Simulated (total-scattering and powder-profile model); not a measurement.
# Distances between atoms in Cs₃Bi₂Br₉: the function G(r)

Cs₃Bi₂Br₉ in the trigonal space group P3̄m1, with a = 7.972 Å and c = 9.867 Å. G(r) = 4πr(ρ(r) − ρ₀) was simulated for neutrons from the atoms' positions and thermal motion, cut at Q = 40 Å⁻¹ as a measurement would be.

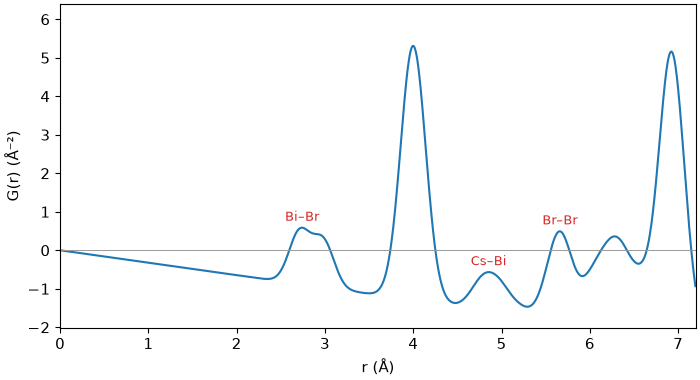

Bi–Br pairs make the first peak, at 2.74 Å. In the structure Bi has three Br neighbours at 2.71 Å. Bi–Br pairs at 2.98 Å lie under the same peak or beside it. Next come Br–Br pairs at 3.92 to 4.06 Å and Cs–Br pairs at 3.96 to 4.07 Å. Below the first distance there are no pairs, so G(r) falls along −4πρ₀r, here with ρ₀ = 0.026 atoms/Å³.

| pair | distance (Å) | neighbours per first atom |
| --- | --- | --- |
| Bi–Br | 2.71 | 3 |
| Bi–Br | 2.98 | 3 |
| Br–Br | 3.92 to 4.06 | 8 |
| Cs–Br | 3.96 to 4.07 | 12 |
| Cs–Bi | 4.69 to 4.81 | 2.7 |
| Cs–Bi | 4.98 | 2 |
| Cs–Bi | 5.18 | 0.7 |
